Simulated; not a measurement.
# LaOF (P4/nmm): the host for defect calculations, part 2 of 2

Aim: the runs on the perfect crystal LaOF (P4/nmm) that a defect calculation needs first.

Plane-wave PAW DFT, LDA; relaxation of the host's cell and atoms (the session's first sound run).

So far: Starting point; Host cell relaxation; Primitive cell on a dense mesh; Self-consistent run.

**5. Defect free supercell relaxed from its symmetric sites**

This cell, the one that will hold the defects, is built from the relaxed host. Its coarser k-points can move the atoms a little, so it is relaxed from the symmetric sites, as the reference for the test of stability.

This step: plane-wave PAW DFT, LDA; relaxation of the defect-free supercell from its symmetric sites.

pristine.symmetric/input.yaml reads:

```yaml
crystal:
  lattice:
    - [-4.0011947853, 4.0011947853, 5.7121769941]
    - [4.0011947853, -4.0011947853, 5.7121769941]
    - [4.0011947853, 4.0011947853, -5.7121769941]
  atoms:
    - { symbol: La, position: [0.3590008866, 0.1090008866, 0.75] }
    - { symbol: La, position: [0.3590008866, 0.6090008866, 0.25] }
    - { symbol: La, position: [0.8590008866, 0.1090008866, 0.25] }
    - { symbol: La, position: [0.8590008866, 0.6090008866, 0.75] }
    - { symbol: La, position: [0.3909991134, 0.1409991134, 0.25] }
    - { symbol: La, position: [0.3909991134, 0.6409991134, 0.75] }
    - { symbol: La, position: [0.8909991134, 0.1409991134, 0.75] }
    - { symbol: La, position: [0.8909991134, 0.6409991134, 0.25] }
    - { symbol: O, position: [0.25, 0.25, 0.0] }
    - { symbol: O, position: [0.25, 0.75, 0.5] }
    - { symbol: O, position: [0.75, 0.25, 0.5] }
    - { symbol: O, position: [0.75, 0.75, 0.0] }
    - { symbol: O, position: [0.0, 0.0, 0.5] }
    - { symbol: O, position: [0.0, 0.5, 0.0] }
    - { symbol: O, position: [0.5, 0.0, 0.0] }
    - { symbol: O, position: [0.5, 0.5, 0.5] }
    - { symbol: F, position: [0.25, 0.25, 0.5] }
    - { symbol: F, position: [0.25, 0.75, 0.0] }
    - { symbol: F, position: [0.75, 0.25, 0.0] }
    - { symbol: F, position: [0.75, 0.75, 0.5] }
    - { symbol: F, position: [0.0, 0.0, 0.0] }
    - { symbol: F, position: [0.0, 0.5, 0.5] }
    - { symbol: F, position: [0.5, 0.0, 0.5] }
    - { symbol: F, position: [0.5, 0.5, 0.0] }
basis:
  ecutwfc: 420
  xc_grid: 2
hamiltonian:
  xc: lda
kpoints:
  mp_grid: { grid: [1, 1, 1] }
scf:
  occupations: { method: fermi_dirac, width: 0.01 }
  max_iter: 80
output:
  forces: true
relax:
  f_tol: 0.01
  max_steps: 60
  escape_saddle: false
checkpoint:
  write: "../pristine.symmetric.run"
  compress: false
  write_wavefunctions: false
  write_every: 100000
```

Launch:

```bash
dft run input.yaml --threads 4 --pin off --max-ram 7536MiB --backend cpu --events-out ev --progress --plain --runs-dir out
```

Numbers of over 12 decimals in the logs are rounded to 6 here.

Log:

```text
[...]
Crystal: 24 atoms, lattice volume = 365.798 Å³
Basis set: ecut = 420 eV, 7183 PW (Γ), exchange–correlation on 108×108×108 points (8 copies of the dense FFT grid, shifted against one another)
Bands: 120, of which v1, the nominal top of the filled ones, is band 96 counted from 1 (95 counted from 0)
Symmetry: 64 space group operations
[...]
k-points: 1
[...]
SCF iter   1: F=—  HF=-59451.470869 eV  |F-HF|=—  |Δ(HF+E_count)|=         —  Δρ=1.41e-2  dr2=5.81e-1  ethr=1.77e-3  ⟨swp⟩=10.0  Hψ=492  notcnv=0
[...]
SCF iter   7: F=-59451.328144 eV  HF=-59451.328144 eV  |F-HF|=1.73e-7  |Δ(HF+E_count)|=   3.85e-6  Δρ=7.24e-6  dr2=2.45e-7  ethr=1.30e-9  ⟨swp⟩=4.0  Hψ=406  notcnv=0
SCF 1 converged in 7 iterations: F = -59451.328144 eV  dr2 = 2.45e-7
[...]
relax step   1: F+E_penalty+E_count = -59451.32814439 eV  Δ(F+E_penalty+E_count) = +0.000e0 eV  max|allowed force component| = 7.258e-2 eV/Å  Δτ_max = 0.0000 Å  (7 SCF iters, dr2 threshold 2.50e-6 eV, accepted)
[...]
relax step   2: F+E_penalty+E_count = -59451.32592230 eV  Δ(F+E_penalty+E_count) = +2.222e-3 eV  max|allowed force component| = 1.407e-1 eV/Å  Δτ_max = 0.0082 Å  (6 SCF iters, dr2 threshold 3.29e-7 eV, rejected (line search))
SCF iter   1: F=—  HF=-59451.329378 eV  |F-HF|=—  |Δ(HF+E_count)|=         —  Δρ=6.93e-4  dr2=1.87e-3  ethr=9.51e-6  ⟨swp⟩=4.0  Hψ=249  notcnv=0  defer=13
[...]
SCF iter   6: F=-59451.328951 eV  HF=-59451.328951 eV  |F-HF|=1.37e-8  |Δ(HF+E_count)|=   1.04e-7  Δρ=2.21e-6  dr2=1.04e-8  ethr=5.21e-11  ⟨swp⟩=3.0  Hψ=415  notcnv=0
SCF 3 converged in 6 iterations: F = -59451.328951 eV  dr2 = 1.04e-8
relax step   3: F+E_penalty+E_count = -59451.32895061 eV  Δ(F+E_penalty+E_count) = -8.062e-4 eV  max|allowed force component| = 1.110e-4 eV/Å  Δτ_max = 0.0028 Å  (6 SCF iters, accepted)
SCF converged after 6 iterations
Free energy (F): -59451.328951 eV
[...]
Internal energy: -59451.328951 eV  (E = F + TS)
E sigma→0 (E₀):  -59451.328951 eV
Fermi energy:    10.704023 eV
[...]
--- Forces (eV/Å), atoms counted from 1 ---
  atom   1  La     0.00000000     0.00000000     0.00011095
  atom   2  La     0.00000000    -0.00000000     0.00011095
  atom   3  La     0.00000000     0.00000000     0.00011095
  atom   4  La     0.00000000    -0.00000000     0.00011095
  atom   5  La     0.00000000     0.00000000    -0.00011095
  atom   6  La     0.00000000     0.00000000    -0.00011095
  atom   7  La     0.00000000    -0.00000000    -0.00011095
  atom   8  La     0.00000000    -0.00000000    -0.00011095
  atom   9  O      0.00000000    -0.00000000    -0.00000000
  atom  10  O     -0.00000000     0.00000000    -0.00000000
  atom  11  O      0.00000000     0.00000000    -0.00000000
  atom  12  O      0.00000000    -0.00000000    -0.00000000
  atom  13  O      0.00000000     0.00000000     0.00000000
  atom  14  O     -0.00000000     0.00000000     0.00000000
  atom  15  O     -0.00000000    -0.00000000     0.00000000
  atom  16  O     -0.00000000     0.00000000    -0.00000000
  atom  17  F     -0.00000000     0.00000000     0.00000000
  atom  18  F     -0.00000000     0.00000000    -0.00000000
  atom  19  F      0.00000000     0.00000000    -0.00000000
  atom  20  F      0.00000000    -0.00000000    -0.00000000
  atom  21  F     -0.00000000     0.00000000     0.00000000
  atom  22  F     -0.00000000    -0.00000000     0.00000000
  atom  23  F     -0.00000000     0.00000000     0.00000000
  atom  24  F     -0.00000000     0.00000000    -0.00000000
  max |Σ_I F_I| component: 1.90e-19 eV/Å
--- Relaxed structure (3 steps of the walk, 2 accepted, 0 SCFs on fresh bases) ---
  F+E_penalty+E_count = -59451.32895061 eV   max|allowed force component| = 1.110e-4 eV/Å
  atoms:
    - { symbol: La, position: [0.358758, 0.108758, 0.750000] }
    - { symbol: La, position: [0.358758, 0.608758, 0.25] }
    - { symbol: La, position: [0.858758, 0.108758, 0.250000] }
    - { symbol: La, position: [0.858758, 0.608758, 0.75] }
    - { symbol: La, position: [0.391242, 0.141242, 0.25] }
    - { symbol: La, position: [0.391242, 0.641242, 0.750000] }
    - { symbol: La, position: [0.891242, 0.141242, 0.75] }
    - { symbol: La, position: [0.891242, 0.641242, 0.25] }
    - { symbol: O, position: [0.250000, 0.250000, 0] }
    - { symbol: O, position: [0.25, 0.750000, 0.5] }
    - { symbol: O, position: [0.750000, 0.25, 0.5] }
    - { symbol: O, position: [0.75, 0.75, 0] }
    - { symbol: O, position: [8.326672684688674e-17, 8.326672684688674e-17, 0.500000] }
    - { symbol: O, position: [-8.326672684688674e-17, 0.5, 0.0] }
    - { symbol: O, position: [0.5, -8.326672684688674e-17, 0.0] }
    - { symbol: O, position: [0.5, 0.5, 0.500000] }
    - { symbol: F, position: [0.250000, 0.250000, 0.500000] }
    - { symbol: F, position: [0.250000, 0.750000, 0.0] }
    - { symbol: F, position: [0.750000, 0.250000, 0.0] }
    - { symbol: F, position: [0.75, 0.75, 0.500000] }
    - { symbol: F, position: [0, 0, 0] }
    - { symbol: F, position: [0, 0.500000, 0.500000] }
    - { symbol: F, position: [0.500000, 0, 0.500000] }
    - { symbol: F, position: [0.500000, 0.500000, 0] }
```

The job ended after 1.7 s (4 threads of Intel Xeon 6975P-C (Granite Rapids), shared host; peak memory 0.54 GiB; 5.1 s of CPU time).

Hardly anything moved in the relaxation; the energy changed by under 0.2 meV an atom.

**6. Defect free supercell relaxed from displaced atoms**

This step: plane-wave PAW DFT, LDA; relaxation of the defect-free supercell from random displacements, a test of the host's stability.

pristine.rattled/input.yaml, as its differences from pristine.symmetric/input.yaml of step 5:

```diff
@@ -44,6 +44,6 @@
   f_tol: 0.01
-  max_steps: 60
-  escape_saddle: false
+  max_steps: 120
+  random_displacement: { amplitude: 0.08, seed: 57 }
 checkpoint:
-  write: "../pristine.symmetric.run"
+  write: "../pristine.rattled.run"
   compress: false
```

Log:

```text
[...]
Crystal: 24 atoms, lattice volume = 365.798 Å³
Basis set: ecut = 420 eV, 7183 PW (Γ), exchange–correlation on 108×108×108 points (8 copies of the dense FFT grid, shifted against one another)
Bands: 120, of which v1, the nominal top of the filled ones, is band 96 counted from 1 (95 counted from 0)
Symmetry: 1 space group operations
k-points: 1
[...]
SCF iter   1: F=—  HF=-59450.834256 eV  |F-HF|=—  |Δ(HF+E_count)|=         —  Δρ=1.41e-2  dr2=5.81e-1  ethr=1.77e-3  ⟨swp⟩=8.0  Hψ=558  notcnv=0  defer=1
[...]
SCF iter   8: F=-59450.690170 eV  HF=-59450.690170 eV  |F-HF|=8.00e-8  |Δ(HF+E_count)|=   1.03e-6  Δρ=8.23e-6  dr2=2.15e-7  ethr=1.30e-9  ⟨swp⟩=3.0  Hψ=412  notcnv=0
SCF 1 converged in 8 iterations: F = -59450.690170 eV  dr2 = 2.15e-7
[...]
relax step   1: F+E_penalty+E_count = -59450.69016983 eV  Δ(F+E_penalty+E_count) = +0.000e0 eV  max|allowed force component| = 1.352e0 eV/Å  Δτ_max = 0.0000 Å  (8 SCF iters, dr2 threshold 2.50e-6 eV, accepted)
[...]
relax step   2: F+E_penalty+E_count = -59450.54562693 eV  Δ(F+E_penalty+E_count) = +1.445e-1 eV  max|allowed force component| = 1.674e0 eV/Å  Δτ_max = 0.1944 Å  (7 SCF iters, dr2 threshold 1.00e-4 eV, rejected (line search))
relax step   3: F+E_penalty+E_count = -59451.32686095 eV  Δ(F+E_penalty+E_count) = -6.367e-1 eV  max|allowed force component| = 6.584e-2 eV/Å  Δτ_max = 0.0972 Å  (9 SCF iters, accepted)
relax step   4: F+E_penalty+E_count = -59451.32894648 eV  Δ(F+E_penalty+E_count) = -2.086e-3 eV  max|allowed force component| = 1.519e-3 eV/Å  Δτ_max = 0.0099 Å  (6 SCF iters, dr2 threshold 2.71e-7 eV, accepted)
[...]
SCF iter   2: F=-59451.328947 eV  HF=-59451.328947 eV  |F-HF|=6.54e-9  |Δ(HF+E_count)|=   2.66e-8  Δρ=1.91e-6  dr2=1.58e-8  ethr=5.21e-11  ⟨swp⟩=2.0  Hψ=407  notcnv=0
SCF 5 converged in 2 iterations: F = -59451.328947 eV  dr2 = 1.58e-8
relax step   5: F+E_penalty+E_count = -59451.32894655 eV  Δ(F+E_penalty+E_count) = -6.684e-8 eV  max|allowed force component| = 1.524e-3 eV/Å  Δτ_max = 0.0000 Å  (2 SCF iters, accepted)
SCF converged after 2 iterations
Free energy (F): -59451.328947 eV
[...]
Internal energy: -59451.328947 eV  (E = F + TS)
E sigma→0 (E₀):  -59451.328947 eV
Fermi energy:    10.704015 eV
[...]
--- Forces (eV/Å), atoms counted from 1 ---
  atom   1  La     0.00005243     0.00039348    -0.00023801
  atom   2  La    -0.00002488    -0.00085719     0.00004629
  atom   3  La     0.00088799     0.00013447    -0.00065457
  atom   4  La     0.00065595    -0.00026346     0.00040039
  atom   5  La     0.00026741     0.00027587    -0.00063412
  atom   6  La    -0.00021157    -0.00042262     0.00042162
  atom   7  La    -0.00014271    -0.00006611    -0.00128238
  atom   8  La     0.00020471     0.00048121    -0.00054871
  atom   9  O     -0.00098808    -0.00005700     0.00009993
  atom  10  O      0.00073477     0.00007099    -0.00023609
  atom  11  O      0.00033623    -0.00030008     0.00056355
  atom  12  O     -0.00125924     0.00066186     0.00101134
  atom  13  O      0.00041700    -0.00046786    -0.00046240
  atom  14  O     -0.00017202     0.00133118    -0.00052444
  atom  15  O     -0.00008982     0.00052995     0.00089490
  atom  16  O      0.00002964    -0.00087875     0.00045817
  atom  17  F     -0.00015229    -0.00002830     0.00040981
  atom  18  F     -0.00068032    -0.00037020    -0.00006974
  atom  19  F      0.00036192    -0.00068555     0.00002820
  atom  20  F     -0.00042444     0.00152423     0.00063927
  atom  21  F      0.00077725     0.00021621     0.00029703
  atom  22  F      0.00006199    -0.00010932    -0.00009358
  atom  23  F     -0.00103583    -0.00028438    -0.00065829
  atom  24  F      0.00036663    -0.00081749     0.00013823
  max |Σ_I F_I| component: 2.73e-5 eV/Å
--- Relaxed structure (5 steps of the walk, 4 accepted, 0 SCFs on fresh bases) ---
  F+E_penalty+E_count = -59451.32894655 eV   max|allowed force component| = 1.524e-3 eV/Å
  atoms:
    - { symbol: La, position: [0.361764, 0.111967, 0.751957] }
    - { symbol: La, position: [0.361778, 0.611980, 0.251990] }
    - { symbol: La, position: [0.861752, 0.111948, 0.251924] }
    - { symbol: La, position: [0.861745, 0.611954, 0.751941] }
    - { symbol: La, position: [0.394241, 0.144447, 0.251952] }
    - { symbol: La, position: [0.394228, 0.644440, 0.751967] }
    - { symbol: La, position: [0.894259, 0.144470, 0.751954] }
    - { symbol: La, position: [0.894242, 0.644452, 0.251947] }
    - { symbol: O, position: [0.253003, 0.253260, 0.002003] }
    - { symbol: O, position: [0.253009, 0.753173, 0.501929] }
    - { symbol: O, position: [0.753005, 0.253169, 0.501918] }
    - { symbol: O, position: [0.752961, 0.753230, 0.001978] }
    - { symbol: O, position: [0.003046, 0.003202, 0.501973] }
    - { symbol: O, position: [0.002962, 0.503234, 0.001916] }
    - { symbol: O, position: [0.502950, 0.003197, 0.001925] }
    - { symbol: O, position: [0.503025, 0.503194, 0.502001] }
    - { symbol: F, position: [0.252938, 0.253206, 0.501920] }
    - { symbol: F, position: [0.253064, 0.753226, 0.002048] }
    - { symbol: F, position: [0.753085, 0.253186, 0.002012] }
    - { symbol: F, position: [0.752885, 0.753224, 0.501875] }
    - { symbol: F, position: [0.002987, 0.003117, 0.001866] }
    - { symbol: F, position: [0.002986, 0.503258, 0.501997] }
    - { symbol: F, position: [0.503024, 0.003323, 0.502064] }
    - { symbol: F, position: [0.503036, 0.503140, 0.001939] }
```

Wall time 2.9 s (4 threads); peak memory 0.54 GiB.

Relaxation path:

| step | energy less that of the first step (eV) | largest force component (eV/Å) |
| --- | --- | --- |
| 1 | 0.0000 | 1.3521 |
| 2 | 0.1445 | 1.6743 |
| 3 | -0.6367 | 0.0658 |
| 4 | -0.6388 | 0.0015 |
| 5 | -0.6388 | 0.0015 |

Relaxation step 2 was tried and not accepted.

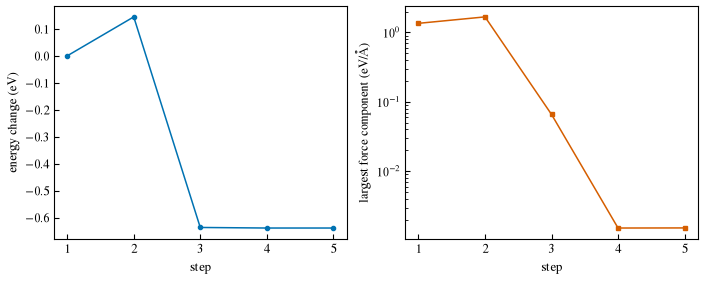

Energy and largest force along the relaxation.

The relaxation ends 27 meV an atom lower than the displaced start, with a largest force component of 0.0015 eV/Å.

**7. Outcome**

```json
{
  "primitive cell vectors, lengths": "4.001, 4.001, 5.712 Å",
  "supercell relaxed in its symmetry less the displaced and relaxed one": "0.000 eV",
  "energy an atom at the zone centre alone less that on the dense mesh": "0.067 eV"
}
```

In words: Step 2: The cell shrank by 5.0 % in volume. Step 2: First to last step the energy falls by 0.093 eV, across changes of basis; the largest move, 0.013 Å, is that of La2 and 1 other atom alike. Step 6: The energy fell by 0.639 eV from the randomly displaced start; the atoms end within 0.005 Å of the sites as typed, once the mean shift is taken out. The displaced cell ends within 0.01 eV of the symmetric one relaxed in its symmetry, so no lower structure shows in this supercell. All at zero temperature.

[Logs are printed without paths, hosts, clocks, repeated set-up lines and the standing remarks that a program may print on its own settings, such as how far it seeks lower states.]

[Hosts, paths, dates, database ids (printed as entryN), source tags and the programs' standing remarks are cut or masked in the printed files.]

[Runs of the host that timed out are not shown.]

[For some hosts the program warned that the k-mesh of the response run may be too coarse for force constants and the static dielectric constant; such warnings are not always shown.]
